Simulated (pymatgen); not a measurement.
# X-ray and neutron powder patterns of GeF₂

GeF₂ in the orthorhombic space group P2₁2₁2₁, with a = 4.682 Å, b = 5.158 Å and c = 8.312 Å. Both patterns were computed from this one structure by kinematic theory, for Cu Kα radiation (1.5418 Å) and neutrons of 2.41 Å (nuclear scattering alone). The axis d doesn’t depend on the wavelength, so lines of the same planes stand at the same place.

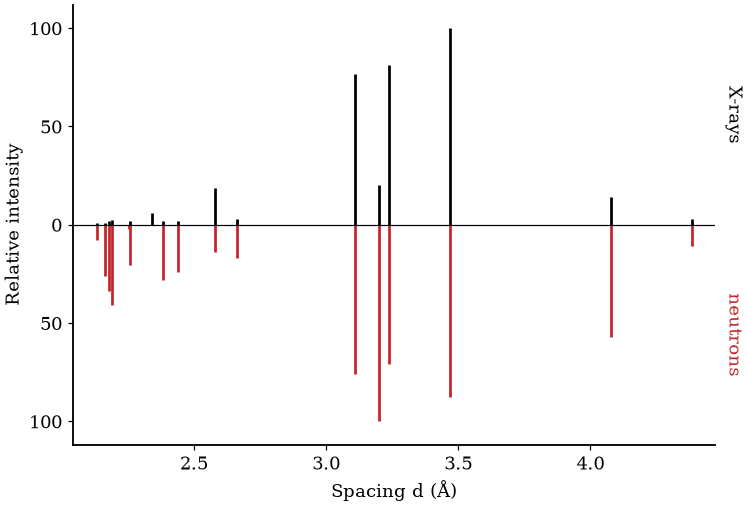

In the range that both cover, (110) (d = 3.467 Å) is the strongest line with X-rays and (111) (d = 3.200 Å) with neutrons. (111) goes from 20 % with X-rays to 100 % with neutrons. X-rays scatter from electrons, so Ge with 32 of them outweighs F with 9, and the atoms' scattering falls off towards small d. Neutrons scatter from nuclei, without such a fall-off, and with scattering lengths that have nothing to do with the number of electrons: 8.2 fm for Ge and 5.7 fm for F. Both patterns are scaled to their strongest line in the range shown; lines under about 1 % are missing.

Measured cost of the runs behind these results (pymatgen, GeF2), all on 1 thread of Arm Neoverse V1, shared host:

| run | wall time |
| --- | --- |
| X-ray powder pattern | 1.5 s |
| neutron powder pattern | 1.5 s |
